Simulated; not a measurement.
## Geometry relaxation, with input and output: H2

System: H2.
Method: RKS PBE0-D4/def2-TZVP.

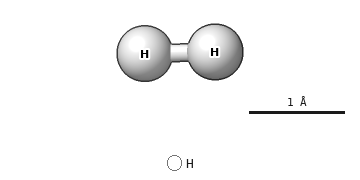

**Figure 1.** The input geometry (ball-and-stick view, seen at a tilt).

Input
```yaml
crystal:
  periodic: [false, false, false]
  atoms:
    - {symbol: H, position_ang: [-1.821419, -0.906942, 2.091805]}
    - {symbol: H, position_ang: [-1.746619, -0.221824, 1.804324]}
basis:
  gaussian: {orbitals: def2-TZVP}
hamiltonian: {xc: pbe0, dispersion: d4}
relax: {f_tol: 0.005, max_steps: 200}
```

Command:
```bash
dft run in.yaml --threads 8 --pin off --events-out ev --progress --plain --max-ram 19148MiB
```

Log
```
Functional definition: PBE0
  name "PBE0"
  cite "Adamo & Barone, J. Chem. Phys. 110, 6158 (1999) doi:10.1063/1.478522"
  cite "Perdew, Burke & Ernzerhof, Phys. Rev. Lett. 77, 3865 (1996) doi:10.1103/PhysRevLett.77.3865"
  parent pbe
  parameter a = 0.25
  parameter kappa = 0.804
  parameter beta = 0.06672455060314922
  exchange = (1 - a)*pbe_x(kappa = kappa, mu = beta*pi^2/3) + a*exact_x
  correlation = pbe_c(beta = beta)
88 factors; their error is unknown
mean field evaluation 1: about -31.7045 eV, gradient 5.0e0 eV
mean field evaluation 2: about -31.7888 eV, gradient 7.4e-1 eV
mean field evaluation 4: about -31.7886 eV, gradient 6.0e-2 eV
mean field evaluation 8: about -31.7886 eV, gradient 1.7e-5 eV
mean field -31.78864545 eV, -1.1682111731 hartree, gradient 1.7e-5 eV, S^2 0.000000; 0 other end points of the search recorded, 0 dependent functions left out
the calculation of the forces begins
reference -31.78866131 eV, -1.1682117562 hartree; 1, 1 occupied and 11, 11 virtual orbitals, 88 factors
relax step   1: F+E_penalty+E_count = -31.79025220 eV  Δ(F+E_penalty+E_count) = +0.000e0 eV  max|allowed force component| = 2.075e-2 eV/Å  Δτ_max = 0.0000 Å  (15 SCF iters, accepted)
these checks for a lower state are left out or cut short: starts, cluster_reference, orbital_swaps, neighbouring_geometries, increment
88 factors; their error is unknown
mean field -31.78865275 eV, -1.1682114414 hartree, gradient 2.6e-5 eV, S^2 0.000000; 0 other end points of the search recorded, 0 dependent functions left out
the calculation of the forces begins
reference -31.78866861 eV, -1.1682120244 hartree; 1, 1 occupied and 11, 11 virtual orbitals, 88 factors
relax step   2: F+E_penalty+E_count = -31.79025929 eV  Δ(F+E_penalty+E_count) = -7.097e-6 eV  max|allowed force component| = 5.276e-4 eV/Å  Δτ_max = 0.0003 Å  (11 SCF iters, accepted)
88 factors; their error is unknown
mean field evaluation 16: about -31.7887 eV, gradient 2.6e-5 eV
mean field -31.78865275 eV, -1.1682114414 hartree, gradient 2.6e-5 eV, S^2 0.000000; 1 other end points of the search recorded, 0 dependent functions left out
the calculation of the forces begins
reference -31.78866861 eV, -1.1682120244 hartree; 1, 1 occupied and 11, 11 virtual orbitals, 88 factors
Total energy: -31.79027516 eV, -1.1682710638 hartree
Atom 0 at    -1.821388    -0.906661     2.091687 Å, force     0.000058     0.000528    -0.000221 eV/Å
Atom 1 at    -1.746650    -0.222105     1.804442 Å, force    -0.000058    -0.000528     0.000221 eV/Å
Dipole moment:     0.000000     0.000000    -0.000000 e Å
```

Trajectory as extended XYZ (Å, eV, eV/Å), 2 frames, from step=1 to step=2
```
2
Properties=species:S:1:pos:R:3:forces:R:3 step=1 energy=-31.79025
H    -1.8214   -0.9069    2.0918    0.0023   0.0208  -0.0087
H    -1.7466   -0.2218    1.8043   -0.0023  -0.0208   0.0087
2
Properties=species:S:1:pos:R:3:forces:R:3 step=2 energy=-31.79026
H    -1.8214   -0.9067    2.0917    0.0001   0.0005  -0.0002
H    -1.7467   -0.2221    1.8044   -0.0001  -0.0005   0.0002
```

Results in brief

| quantity | value |
| --- | --- |
| outcome | converged |
| total energy | −31.7903 eV |
| mean-field energy | −31.7887 eV |
| dispersion energy | −0.0016 eV |
| SCF solution under orbital rotations | stable |
| largest force (length of the vector) at the end | 0.001 eV/Å |
| dipole moment | 0.00 D |
| hardware | 8 threads of Arm Neoverse V1, 23 GiB of memory available, shared host |
| peak memory | 0.54 GiB |

The PBE0-D4/def2-TZVP relaxation behind this (2 atoms in its input) took 0.15 s of wall time on 8 threads of Arm Neoverse V1. The machine was shared, and the program was a development build.
